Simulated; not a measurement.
# Atomic calculation for Cl⁴⁺

- system: the chlorine ion Cl⁴⁺ in the configuration [Ne] 3s2 3p1 (high spin).
- method: scalar-relativistic Kohn-Sham, PBEsol, spin-polarised, spherical densities, finite nucleus (the in-house radial solver)

Input file:
```
Z 17
configuration [Ne] 3s2 3p1
relativity scalar-relativistic
functional pbe_sol,pbe_sol
spin polarised
nucleus finite rms 3.3654 fm
c 137.035999084
```

Energies in input and log are in hartree, lengths in bohr (the nuclear radius in fm).

Hardware: 1 thread of Intel Xeon, 108 GiB of memory available, shared host.

Launched within a batch (the task file carries these settings):
```bash
python <driver script> task.json out
```

Output:
```
1s      1   1.0000        -103.38936603
2s      1   1.0000         -11.61098468
2p      1   3.0000          -9.39050872
3s      1   1.0000          -2.73954325
3p      1   1.0000          -2.21633877
1s      2   1.0000        -103.37980524
2s      2   1.0000         -11.60136002
2p      2   3.0000          -9.37744820
3s      2   1.0000          -2.66785008
3p      2   0.0000          -2.14666299
Etot -455.99182976483434
Ekin 458.1045275281786
Encl -1058.3731875397525
Eh 169.9054356137837
Exc -25.628605367044067
err 1.7367479227853312e-10
it 15
```

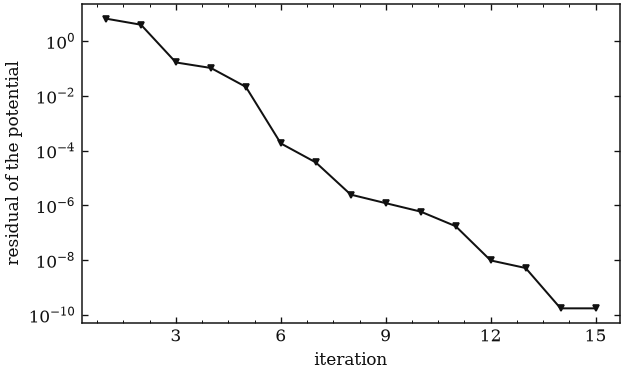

Fig. 1: Convergence: residual of the potential against the iteration. The residual falls almost steadily, with no more than small rises or pauses. It goes from 6.7 to 1.7×10⁻¹⁰ in 15 steps.

Slater integrals of the outer shells (hartree):

| integral | value |
| --- | --- |
| F0(3p,3p) | 0.6246 |
| F2(3p,3p) | 0.3206 |
| F0(3p,3s) | 0.6440 |
| G1(3p,3s) | 0.4330 |
| F0(3p,2p) | 0.8405 |
| F2(3p,2p) | 0.1639 |
| G0(3p,2p) | 0.0678 |
| G2(3p,2p) | 0.0687 |
| F0(3p,2s) | 0.8279 |
| G1(3p,2s) | 0.0522 |
| F0(3s,3s) | 0.6657 |
| F0(3s,2p) | 0.8780 |
| G1(3s,2p) | 0.0735 |
| F0(3s,2s) | 0.8683 |
| G0(3s,2s) | 0.0586 |
| F0(2p,2p) | 2.2642 |
| F2(2p,2p) | 1.0513 |
| F0(2p,2s) | 2.1317 |
| G1(2p,2s) | 1.2583 |
| F0(2s,2s) | 2.0443 |

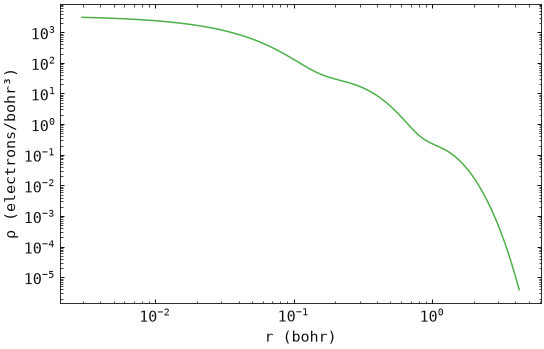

Fig. 2: The electron density ρ(r) on a logarithmic scale. The density falls from 3100 electrons/bohr³ at the inner end (r = 0.0030 bohr) to 0.001 at r = 2.82 bohr, a common measure of the size of an atom or ion. The steps in the slope mark the shells; the radial density has its minima at 0.15 and 1.0 bohr.

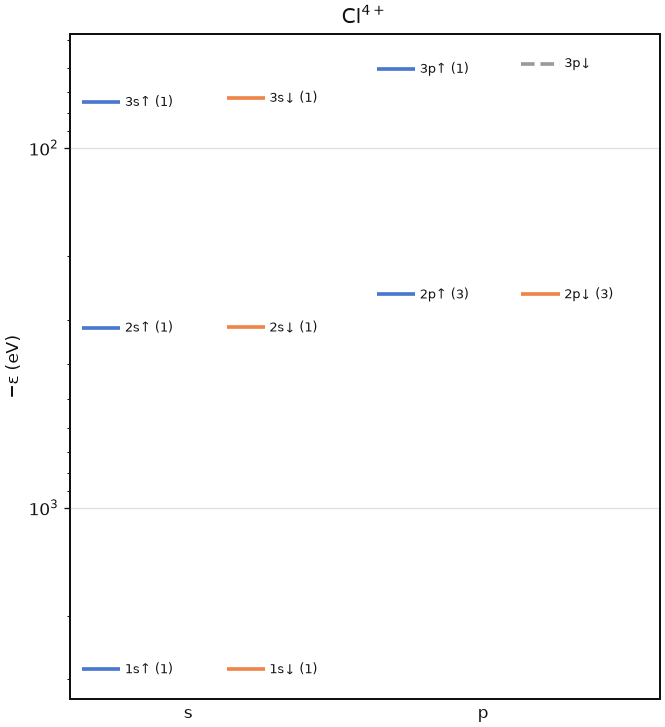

Fig. 3: The occupied levels and a few empty ones, on a logarithmic scale of binding energy, are drawn by angular momentum (occupations in brackets, up spins at the left of each column and down spins at the right, empty levels dashed). The highest occupied level is 3p up at −60.3 eV. The highest 5 occupied levels, from the top down, are 3p up (−60.3 eV), 3s down (−72.6 eV), 3s up (−74.5 eV), 2p down (−255.2 eV), 2p up (−255.5 eV). The lowest empty level drawn is 3p down at −58.4 eV. The largest exchange splitting (down less up) among the shells drawn in both spins is that of 3s, 1.95 eV. The semi-empirical ionisation energy (NIST) is 67.7 eV; minus the highest level, 60.3 eV, lies 11 % below it, as is usual for a semilocal functional, whose potential decays too fast.

Summary:

```
                       quantity                value
                        outcome            converged
                   total energy  −455.991830 hartree
                 kinetic energy   458.104528 hartree
        electron–nucleus energy   −1058.3732 hartree
                 Hartree energy   169.905436 hartree
    exchange–correlation energy   −25.628605 hartree
radius at density 0.001 e/bohr³            2.82 bohr
                 SCF iterations                   15
```

Run time: the run behind this took 0.11 s (wall time) on one thread of Intel Xeon Platinum 8488C. The machine was shared with other jobs, which can slow a run.
